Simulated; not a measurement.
**Charge state −2 of Co_Ga in GaN (F-43m)**

Wanted: the geometry of Co_Ga at charge −2 in GaN (F-43m), and the states that it brings. We take a cell of 54 host atoms with 1 Ga taken out and 1 Co put in.

Method: plane-wave PAW DFT, r2SCAN; relaxation and single points of a defect supercell at fixed charge in a uniform background.

**1. Starting point**

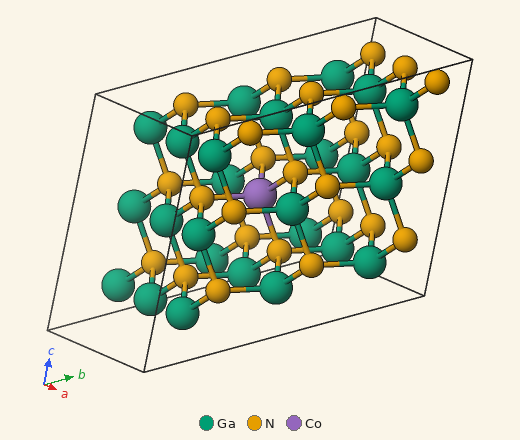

The cell as given, slightly off an axis (gallium teal, nitrogen orange, cobalt purple).

The cell holds 54 atoms: 26 Ga, 27 N and 1 Co. Its edges and angles: a = 9.542 Å, b = 9.542 Å, c = 9.542 Å, α = 60.0°, β = 60.0°, γ = 60.0°. It derives from GaN (space group F-43m). Nearest the centre at fractional (0.333, 0.667, 0.667): Co35 at 0.00 Å, N30 at 1.95 Å, N18 at 1.95 Å, N34 at 1.95 Å, N36 at 1.95 Å, Ga33 at 3.18 Å, Ga17 at 3.18 Å, Ga29 at 3.18 Å. The cell carries charge −2.

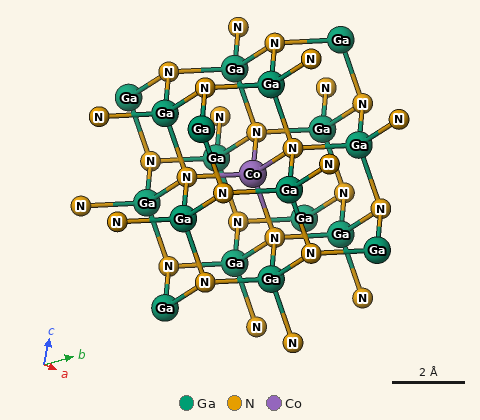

The atoms within 5 Å of the centre.

Coordinates:

```xyz
54
Lattice="0.0000 6.7473 6.7473 6.7473 0.0000 6.7473 6.7473 6.7473 0.0000" Properties=species:S:1:pos:R:3 pbc="T T T"
Ga    0.0000    0.0000    0.0000
N     1.1245    1.1245    1.1245
Ga    2.2491    2.2491    0.0000
N     3.3736    3.3736    1.1245
Ga    4.4982    4.4982    0.0000
N     5.6227    5.6227    1.1245
Ga    2.2491    0.0000    2.2491
N     3.3736    1.1245    3.3736
Ga    4.4982    2.2491    2.2491
N     5.6227    3.3736    3.3736
Ga    6.7473    4.4982    2.2491
N     7.8718    5.6227    3.3736
Ga    4.4982    0.0000    4.4982
N     5.6227    1.1245    5.6227
Ga    6.7473    2.2491    4.4982
N     7.8718    3.3736    5.6227
Ga    8.9964    4.4982    4.4982
N    10.1209    5.6227    5.6227
Ga    0.0000    2.2491    2.2491
N     1.1245    3.3736    3.3736
Ga    2.2491    4.4982    2.2491
N     3.3736    5.6227    3.3736
Ga    4.4982    6.7473    2.2491
N     5.6227    7.8718    3.3736
Ga    2.2491    2.2491    4.4982
N     3.3736    3.3736    5.6227
Ga    4.4982    4.4982    4.4982
N     5.6227    5.6227    5.6227
Ga    6.7473    6.7473    4.4982
N     7.8718    7.8718    5.6227
Ga    4.4982    2.2491    6.7473
N     5.6227    3.3736    7.8718
Ga    6.7473    4.4982    6.7473
N     7.8718    5.6227    7.8718
Co    8.9964    6.7473    6.7473
N    10.1209    7.8718    7.8718
Ga    0.0000    4.4982    4.4982
N     1.1245    5.6227    5.6227
Ga    2.2491    6.7473    4.4982
N     3.3736    7.8718    5.6227
Ga    4.4982    8.9964    4.4982
N     5.6227   10.1209    5.6227
Ga    2.2491    4.4982    6.7473
N     3.3736    5.6227    7.8718
Ga    4.4982    6.7473    6.7473
N     5.6227    7.8718    7.8718
Ga    6.7473    8.9964    6.7473
N     7.8718   10.1209    7.8718
Ga    4.4982    4.4982    8.9964
N     5.6227    5.6227   10.1209
Ga    6.7473    6.7473    8.9964
N     7.8718    7.8718   10.1209
Ga    8.9964    8.9964    8.9964
N    10.1209   10.1209   10.1209
```

Screening for the image-charge correction: ε∞ = 6.00, ε0 = 10.56, computed on the host (DFPT, PBEsol, on the r2SCAN cell), and a cell off the functional's own equilibrium shifts the ionic part.

The cell's shortest repeat is 9.5 Å.

Spin is on, and the cell's moment is fixed at 2 μB.

**2. Relaxing the atoms, r2SCAN**

Each atom starts 0.05 Å or so off its site in a random direction: a symmetric start keeps its symmetry, and would miss off-centre moves and Jahn–Teller distortions. Forces are taken on a 2×2×2 shifted mesh. The cell holds 2 electrons more than the neutral one, with a uniform background that keeps it neutral on the whole. The moment is locked at 2 μB to get this spin state; other moments, where tried, are runs of their own.

The input, qm2_M2.relax/input.yaml:

```yaml
crystal:
  lattice:
    - [0.0, 6.74729083, 6.74729083]
    - [6.74729083, 0.0, 6.74729083]
    - [6.74729083, 6.74729083, 0.0]
  atoms:
    - { symbol: Ga, position: [0.0, 0.0, 0.0] }
    - { symbol: "N", position: [0.08333333, 0.08333333, 0.08333333] }
    - { symbol: Ga, position: [0.0, 0.0, 0.33333333] }
    - { symbol: "N", position: [0.08333333, 0.08333333, 0.41666667] }
    - { symbol: Ga, position: [0.0, 0.0, 0.66666667] }
    - { symbol: "N", position: [0.08333333, 0.08333333, 0.75] }
    - { symbol: Ga, position: [0.0, 0.33333333, 0.0] }
    - { symbol: "N", position: [0.08333333, 0.41666667, 0.08333333] }
    - { symbol: Ga, position: [0.0, 0.33333333, 0.33333333] }
    - { symbol: "N", position: [0.08333333, 0.41666667, 0.41666667] }
    - { symbol: Ga, position: [0.0, 0.33333333, 0.66666667] }
    - { symbol: "N", position: [0.08333333, 0.41666667, 0.75] }
    - { symbol: Ga, position: [0.0, 0.66666667, 0.0] }
    - { symbol: "N", position: [0.08333333, 0.75, 0.08333333] }
    - { symbol: Ga, position: [0.0, 0.66666667, 0.33333333] }
    - { symbol: "N", position: [0.08333333, 0.75, 0.41666667] }
    - { symbol: Ga, position: [0.0, 0.66666667, 0.66666667] }
    - { symbol: "N", position: [0.08333333, 0.75, 0.75] }
    - { symbol: Ga, position: [0.33333333, 0.0, 0.0] }
    - { symbol: "N", position: [0.41666667, 0.08333333, 0.08333333] }
    - { symbol: Ga, position: [0.33333333, 0.0, 0.33333333] }
    - { symbol: "N", position: [0.41666667, 0.08333333, 0.41666667] }
    - { symbol: Ga, position: [0.33333333, 0.0, 0.66666667] }
    - { symbol: "N", position: [0.41666667, 0.08333333, 0.75] }
    - { symbol: Ga, position: [0.33333333, 0.33333333, 0.0] }
    - { symbol: "N", position: [0.41666667, 0.41666667, 0.08333333] }
    - { symbol: Ga, position: [0.33333333, 0.33333333, 0.33333333] }
    - { symbol: "N", position: [0.41666667, 0.41666667, 0.41666667] }
    - { symbol: Ga, position: [0.33333333, 0.33333333, 0.66666667] }
    - { symbol: "N", position: [0.41666667, 0.41666667, 0.75] }
    - { symbol: Ga, position: [0.33333333, 0.66666667, 0.0] }
    - { symbol: "N", position: [0.41666667, 0.75, 0.08333333] }
    - { symbol: Ga, position: [0.33333333, 0.66666667, 0.33333333] }
    - { symbol: "N", position: [0.41666667, 0.75, 0.41666667] }
    - { symbol: Co, position: [0.33333333, 0.66666667, 0.66666667], spin: 2.0 }
    - { symbol: "N", position: [0.41666667, 0.75, 0.75] }
    - { symbol: Ga, position: [0.66666667, 0.0, 0.0] }
    - { symbol: "N", position: [0.75, 0.08333333, 0.08333333] }
    - { symbol: Ga, position: [0.66666667, 0.0, 0.33333333] }
    - { symbol: "N", position: [0.75, 0.08333333, 0.41666667] }
    - { symbol: Ga, position: [0.66666667, 0.0, 0.66666667] }
    - { symbol: "N", position: [0.75, 0.08333333, 0.75] }
    - { symbol: Ga, position: [0.66666667, 0.33333333, 0.0] }
    - { symbol: "N", position: [0.75, 0.41666667, 0.08333333] }
    - { symbol: Ga, position: [0.66666667, 0.33333333, 0.33333333] }
    - { symbol: "N", position: [0.75, 0.41666667, 0.41666667] }
    - { symbol: Ga, position: [0.66666667, 0.33333333, 0.66666667] }
    - { symbol: "N", position: [0.75, 0.41666667, 0.75] }
    - { symbol: Ga, position: [0.66666667, 0.66666667, 0.0] }
    - { symbol: "N", position: [0.75, 0.75, 0.08333333] }
    - { symbol: Ga, position: [0.66666667, 0.66666667, 0.33333333] }
    - { symbol: "N", position: [0.75, 0.75, 0.41666667] }
    - { symbol: Ga, position: [0.66666667, 0.66666667, 0.66666667] }
    - { symbol: "N", position: [0.75, 0.75, 0.75] }
  host:
    repeats: [3, 3, 3]
    atoms:
      - { symbol: Ga, position: [0.0, 0.0, 0.0] }
      - { symbol: "N", position: [0.25, 0.25, 0.25] }
total_charge: -2
basis:
  ecutwfc: 500
  xc_grid: 2
hamiltonian:
  xc: r2scan
  pseudopotentials: { kind: paw, paw: { folder: soft_1 } }
kpoints:
  mp_grid: { grid: [2, 2, 2], shift: [0.5, 0.5, 0.5] }
magnetization:
  spin_polarized: true
  initial_magnetization: 2
  spin_locking: { lock_magnetization: hard }
scf:
  occupations: { method: fixed }
  max_iter: 80
output:
  forces: true
  charged_corrections:
    epsilon: 6.0
    static_epsilon: 10.56
    defect_position: [0.333333, 0.666667, 0.666667]
relax:
  f_tol: 0.02
  max_steps: 80
  random_displacement: { amplitude: 0.05, seed: 3025 }
checkpoint:
  write: "../qm2_M2.relax.run"
  compress: false
  write_wavefunctions: true
  write_every: 100000
```

On the command line:

```sh
> dft run input.yaml --threads 4 --pin off --max-ram 15073MiB --backend cpu --events-out ev --progress --plain --runs-dir out
```

Numbers of over 12 decimals in the logs are rounded to 6 here.

Log:

```text
[... repeated set-up lines and file paths are left out, and long positions are rounded to six places ...]
Warning: This run holds its total moment fixed (magnetization.spin_locking.lock_magnetization: hard) and mixes its density by anderson or broyden (scf.mixing.algorithm, typed or taken by auto). [...]
Engine: dft, aarch64-unknown-linux-gnu
Pseudopotentials: kind: paw
Pseudopotential: Ga, paw, valence charge 13, recommended cutoff 500 eV (meta_gga), soft_1/Ga.paw
Pseudopotential: N, paw, valence charge 5, recommended cutoff 500 eV (meta_gga), soft_1/N.paw
Pseudopotential: Co, paw, valence charge 17, recommended cutoff 500 eV (meta_gga), soft_1/Co.paw
Functional definition: r2SCAN
  parameter k0 = 0.174
  parameter k1 = 0.065
  parameter a1 = 4.9479
  exchange = r2scan_x(k0 = k0, k1 = k1, a1 = a1)
  correlation = r2scan_c
Crystal: 54 atoms, lattice volume = 614.353 Å³
Basis set: ecut = 500 eV, 15593 PW (Γ), exchange–correlation on 144×144×144 points (8 copies of the dense FFT grid, shifted against one another)
Bands: 301, of which v1, the nominal top of the filled ones, is band 246 counted from 1 (245 counted from 0)
Symmetry: 1 space group operations
k-points: 4 of 8 (time reversal used)
Non-local potential: Ga, projectors of the file, l = 0: 2, l = 1: 2, l = 2: 3, l = 3: 1
Non-local potential: N, projectors of the file, l = 0: 2, l = 1: 2, l = 2: 1
Non-local potential: Co, projectors of the file, l = 0: 3, l = 1: 2, l = 2: 3, l = 3: 1
PAW form: soft (Blöchl's): semilocal exchange-correlation on the pseudo side does not see the compensation charge
PAW frozen core: Ga, regenerated for the run's functional (the file was generated under x = pbe(κ = 0.804, μ = 0.219515), c = pbe(β = 0.066725))
PAW frozen core: N, regenerated for the run's functional (the file was generated under x = pbe(κ = 0.804, μ = 0.219515), c = pbe(β = 0.066725))
PAW frozen core: Co, regenerated for the run's functional (the file was generated under x = pbe(κ = 0.804, μ = 0.219515), c = pbe(β = 0.066725))
PAW one-centre angular grid: Ga, 590 points (default); XC on 160 Gauss nodes
PAW one-centre angular grid: N, 302 points (default); XC on 160 Gauss nodes
PAW one-centre angular grid: Co, 590 points (default); XC on 160 Gauss nodes
Initial density: superposition of atomic densities (chi_scale 0.1, normalization cell, long waves kept (reshape's long-wave potential 0.04 eV rms))
Starting moments: Σ|m| = 2 μB on 1 of 54 sites
Initial wavefunctions: pseudopotential atomic-orbital guess
Functional: x = r2scan, c = r2scan; τ floored in thin density (d = 2e-4 eV/Å³)
SCF iter   1: F=—  HF=-114086.693031 eV  |F-HF|=—  |Δ(HF+E_count)|=         —  Δρ=6.26e-2 (↑5.61e-2 ↓6.26e-2)  dr2=8.36e1  dr2_τ=1.93e0  dr2_m=4.10e-1  M=2.000 μB ∫|m|=2.015 μB  β_m=1.20  ethr=3.10e-3  ⟨swp⟩=4.0  Hψ=6418  notcnv=0  defer=410
preconditioner: auto → Resta (q_TF=auto, 2.629 Å⁻¹)  ε∞=4.7  [insulator: Δε(μ)=0.052 eV  Ē_g=17.127 eV  n_scr=168 (ndim 8)  ℏωp=33.0 eV  f_vac=0.000  ε∞_Penn≈4.7]
spin=Collinear: Resta preconditioning applied to the charge; magnetization (m = ρ↑ − ρ↓) channel mixes plain (no charge-response kernel on spin).
SCF iter   2: F=—  HF=-114076.537364 eV  |F-HF|=—  |Δ(HF+E_count)|=    1.02e1  Δρ=4.73e-2 (↑3.32e-2 ↓4.73e-2)  dr2=2.61e1  dr2_τ=1.11e-1  dr2_m=1.53e0  M=2.000 μB ∫|m|=3.354 μB  β_m=1.20  ethr=3.10e-3  ⟨swp⟩=3.1  Hψ=4701  notcnv=0  defer=410  κ⁻¹=1.0e0(r=1)
SCF iter   3: F=—  HF=-114075.094422 eV  |F-HF|=—  |Δ(HF+E_count)|=    1.44e0  Δρ=3.09e-2 (↑2.41e-2 ↓3.09e-2)  dr2=1.40e1  dr2_τ=4.98e-2  dr2_m=4.37e-1  M=2.000 μB ∫|m|=2.674 μB  β_m=1.20  ethr=3.10e-3  ⟨swp⟩=2.5  Hψ=4662  notcnv=0  defer=403  κ⁻¹=1.4e-1(r=2)
SCF iter   4: F=—  HF=-114075.493886 eV  |F-HF|=—  |Δ(HF+E_count)|=   3.99e-1  Δρ=1.31e-2 (↑1.29e-2 ↓1.31e-2)  dr2=2.07e0  dr2_τ=1.84e-2  dr2_m=2.35e-2  M=2.000 μB ∫|m|=3.180 μB  β_m=1.20  ethr=2.85e-3  ⟨swp⟩=2.0  Hψ=3841  notcnv=0  defer=403  κ⁻¹=1.3e-2(r=3)
SCF iter   5: F=—  HF=-114075.735225 eV  |F-HF|=—  |Δ(HF+E_count)|=   2.41e-1  Δρ=7.60e-3 (↑7.28e-3 ↓7.60e-3)  dr2=7.63e-1  dr2_τ=7.05e-3  dr2_m=6.23e-3  M=2.000 μB ∫|m|=3.393 μB  β_m=1.20  ethr=4.22e-4  ⟨swp⟩=2.0  Hψ=2677  notcnv=0  defer=410  κ⁻¹=3.4e-3(r=4)
SCF iter   6: F=—  HF=-114075.847599 eV  |F-HF|=—  |Δ(HF+E_count)|=   1.12e-1  Δρ=1.94e-3 (↑1.66e-3 ↓1.94e-3)  dr2=7.46e-2  dr2_τ=5.07e-4  dr2_m=1.45e-3  M=2.000 μB ∫|m|=3.451 μB  β_m=1.20  ethr=1.55e-4  ⟨swp⟩=2.5  Hψ=4010  notcnv=0  defer=423  κ⁻¹=5.3e-4(r=5)
SCF iter   7: F=—  HF=-114075.866879 eV  |F-HF|=—  |Δ(HF+E_count)|=   1.93e-2  Δρ=1.52e-3 (↑1.30e-3 ↓1.52e-3)  dr2=3.66e-2  dr2_τ=1.55e-4  dr2_m=3.79e-4  M=2.000 μB ∫|m|=3.460 μB  β_m=1.20  ethr=1.52e-5  ⟨swp⟩=2.2  Hψ=4628  notcnv=0  defer=424  κ⁻¹=5.2e-5(r=6)
SCF iter   8: F=—  HF=-114075.882330 eV  |F-HF|=—  |Δ(HF+E_count)|=   1.55e-2  Δρ=5.37e-4 (↑5.37e-4 ↓5.17e-4)  dr2=2.85e-3  dr2_τ=2.64e-5  dr2_m=9.20e-5  M=2.000 μB ∫|m|=3.437 μB  β_m=1.20  ethr=7.45e-6  ⟨swp⟩=2.5  Hψ=4010  notcnv=0  defer=424  κ⁻¹=1.3e-5(r=7)
SCF iter   9: F=—  HF=-114075.884414 eV  |F-HF|=—  |Δ(HF+E_count)|=   2.08e-3  Δρ=5.48e-4 (↑2.93e-4 ↓5.48e-4)  dr2=4.02e-3  dr2_τ=8.58e-6  dr2_m=1.44e-4  M=2.000 μB ∫|m|=3.420 μB  β_m=1.20  ethr=5.79e-7  ⟨swp⟩=2.0  Hψ=4200  notcnv=0  defer=424  κ⁻¹=3.0e-6(r=8)
[...]
relax step   6: F+E_penalty+E_count = -114077.39026052 eV  Δ(F+E_penalty+E_count) = -7.504e-4 eV  max|allowed force component| = 2.444e-2 eV/Å  Δτ_max = 0.0097 Å  (10 SCF iters, accepted)
[...]
relax step   7: F+E_penalty+E_count = -114077.39098340 eV  Δ(F+E_penalty+E_count) = -7.229e-4 eV  max|allowed force component| = 1.390e-2 eV/Å  Δτ_max = 0.0199 Å  (11 SCF iters, accepted)
NSCF: frozen V_eff on 4 k-points
the band table was solved once a step of the walk had ended and its energy, with any forces and stress, was formed, with the checks that follow a solve (9335 applications of the Hamiltonian). They found nothing against the state; [...]
iter 1 solved again at ethr=9.62e-12 eV; its pass at ethr=3.10e-3 eV (dr2=4.74e-8 eV) is discarded
SCF iter   1: F=—  HF=-114077.390983 eV  |F-HF|=—  |Δ(HF+E_count)|=         —  Δρ=2.60e-6 (↑1.77e-6 ↓2.60e-6)  dr2=4.76e-8  dr2_τ=3.17e-10  dr2_m=1.57e-9  M=2.000 μB ∫|m|=2.771 μB  β_m=1.20  ethr=9.62e-12  ⟨swp⟩=1.6  Hψ=6717  notcnv=0
SCF iter   2: F=-114077.390983 eV  HF=-114077.390983 eV  |F-HF|=9.93e-8  |Δ(HF+E_count)|=   6.14e-8  Δρ=2.32e-6 (↑1.60e-6 ↓2.32e-6)  dr2=3.26e-8  dr2_τ=2.18e-10  dr2_m=9.98e-10  M=2.000 μB ∫|m|=2.771 μB  ethr=9.62e-12  ⟨swp⟩=3.5  Hψ=6379  notcnv=0
SCF 8 converged in 2 iterations: F = -114077.390983 eV  dr2 = 3.26e-8
NSCF: frozen V_eff on 4 k-points
the band table was solved once a step of the walk had ended and its energy, with any forces and stress, was formed, with the checks that follow a solve (7261 applications of the Hamiltonian). They found nothing against the state; [...]
SCF converged after 2 iterations
Stability not checked: this state was not tested for a lower state beside it, because the mixer in use, unlike msr1, does not test its closes by its own steps (another_mixer; see scf.mixing.algorithm and scf.lower_state_search)
Magnetization: 2.0000 μB (247.0000 up, 245.0000 down)
Absolute magnetization: 2.7581 μB (∫|ρ↑−ρ↓|, with the PAW one-centre terms)
Spin contamination: 0.3595 ħ² per cell (⟨S²⟩ above its minimum at these occupations)
Per-site moments (μB) at R_I (Å): [(-0.00122656, 0.802244), (-0.00484909, 0.805095), (-0.00121009, 0.802279), [... 51 left out ...]
Free energy (F): -114077.390983 eV
Harris-Foulkes:  -114077.390983 eV  (|F-HF|=9.93e-8)
Internal energy: -114077.390983 eV  (E = F + TS)
E sigma→0 (E₀):  -114077.390983 eV
Fermi energy:    12.624462 (↑ 11.397067, ↓ 12.942974) eV
--- Per-component energies (eV) ---
  E_band       = -747.891051
  E_kinetic    = 6703.781010
  E_local      = -40480.612840  (includes V_loc(G=0)·N_el)
  E_nonlocal   = -895.005492
  E_hartree    = 24978.637688
  E_xc         = -3177.116394
  E_vxc        = -3880.106401  (∫ρ·V_xc dr)
  E_paw        = -57397.924284  (= ΣΔE_a)
  E_vpaw       = -12367.644474  (= ΣTr[D̂ρ^β])
  E_aug_tail   = 0.000401  (compensation charges beyond the density's cutoff)
  E_vtau       = 214.422487  (kinetic-family band-sum trace: ∫τ·v_τ [+ j·A + Jᵃ·Aᵃ] dr)
  E_ewald      = -43791.077919
  E_core_change = -18.073154  (= ΣΔE_core)
  E_smearing   = -0.000000  (= −TS)
  E_closure    = 0.000000  (closes the sum)
  E_deformation_potential = -36.198904  (in the stress; not in F)
  Σ components = -114077.390983   (vs F -114077.390983, Δ=0.00e0)
--- Forces (eV/Å), atoms counted from 1 ---
  atom   1  Ga    -0.00552354    -0.00084044    -0.00704751
  atom   2  N      0.00298060     0.00278940     0.00458040
  [... 14 atoms left out ...]
  atom  17  Ga    -0.00457445     0.01181290     0.00431578
  atom  18  N      0.01084120    -0.01402039    -0.00999263
  [... 6 atoms left out ...]
  atom  25  Ga    -0.00136900    -0.00258613     0.00280754
  [... 3 atoms left out ...]
  atom  29  Ga     0.00211071     0.00575539     0.00354867
  atom  30  N      0.00228258    -0.00411018    -0.00146056
  [... 2 atoms left out ...]
  atom  33  Ga     0.00354362     0.00168930     0.00742752
  atom  34  N      0.00416420    -0.00209664    -0.00604260
  atom  35  Co    -0.00028621    -0.00033291    -0.00157761
  atom  36  N      0.00456815    -0.00327495    -0.00288711
  [... 10 atoms left out ...]
  atom  47  Ga    -0.00947321     0.00348982    -0.00769077
  [... 7 atoms left out ...]
  max |Σ_I F_I| component: 6.92e-3 eV/Å
--- Charged-cell corrections in eV (Makov–Payne, q = -2.000 e, ε = 10.560) ---
  F (periodic)     = -114077.390983  (uncorrected; the corrections below are reported, never added to it)
  E_corr1          = +0.926584  (monopole, q²α_M/2εL)
  F Makov-Payne    = -114076.464400  (F + E_corr1; no measured alignment; for a localised charge, not one spread in a band: unchecked)
  no potential alignment in this run, which stands beside a crystal: run the host's input off dft write-host-input, and read the two finished runs by dft place-levels (neither reads a slab, a wire or a sheet, whose cell leaves a vacuum)
--- Band table (eV; the first three rows and the last of 8) ---
  k-point 0 ↑: bands = ["-87.2274", "-49.1427", "-49.1273", "-49.1186", [... 293 left out ...] "18.9348", "18.9962", "19.6096", "20.1037"]
  k-point 1 ↑: bands = ["-87.2274", "-49.1427", "-49.1273", "-49.1186", [... 293 left out ...] "18.5417", "19.1072", "19.3137", "19.5730"]
  [... further k-points left out ...]
--- Relaxed structure (7 steps of the walk, 7 accepted, 0 SCFs on fresh bases) ---
  F+E_penalty+E_count = -114077.39098340 eV   max|allowed force component| = 1.390e-2 eV/Å
  atoms:
    - { symbol: Ga, position: [0.001236, -0.001778, 0.000100] }
    - { symbol: N, position: [0.084038, 0.082040, 0.083989] }
    [... 14 atoms left out ...]
    - { symbol: Ga, position: [0.000918, 0.666458, 0.668345] }
    - { symbol: N, position: [0.071760, 0.752813, 0.754803] }
    [... 6 atoms left out ...]
    - { symbol: Ga, position: [0.335489, 0.333262, -0.003284] }
    [... 3 atoms left out ...]
    - { symbol: Ga, position: [0.335460, 0.333269, 0.668642] }
    - { symbol: N, position: [0.420383, 0.406296, 0.753720] }
    [... 2 atoms left out ...]
    - { symbol: Ga, position: [0.335470, 0.666663, 0.335213] }
    - { symbol: N, position: [0.420382, 0.751785, 0.408211] }
    - { symbol: Co, position: [0.325539, 0.668334, 0.670238] }
    - { symbol: N, position: [0.420523, 0.751789, 0.753674] }
    [... 10 atoms left out ...]
    - { symbol: Ga, position: [0.662689, 0.334723, 0.668399] }
    [... 7 atoms left out ...]
```

Wall time 22 min (4 threads of Arm Neoverse V1, shared host); peak memory 6.2 GiB.

(Continued in part 2 of 2.)

[Logs are printed without paths, hosts, clocks, repeated set-up lines and the standing remarks that a program may print on its own settings, such as how far it seeks lower states.]

[Hosts, paths, dates, database ids (printed as entryN), source tags and the programs' standing remarks are cut or masked in the printed files.]

[A defect's name tells the site on which it was built; relaxed atoms can leave that site.]

[For some hosts the program warned that the k-mesh of the response run may be too coarse for force constants and the static dielectric constant; such warnings are not shown here.]
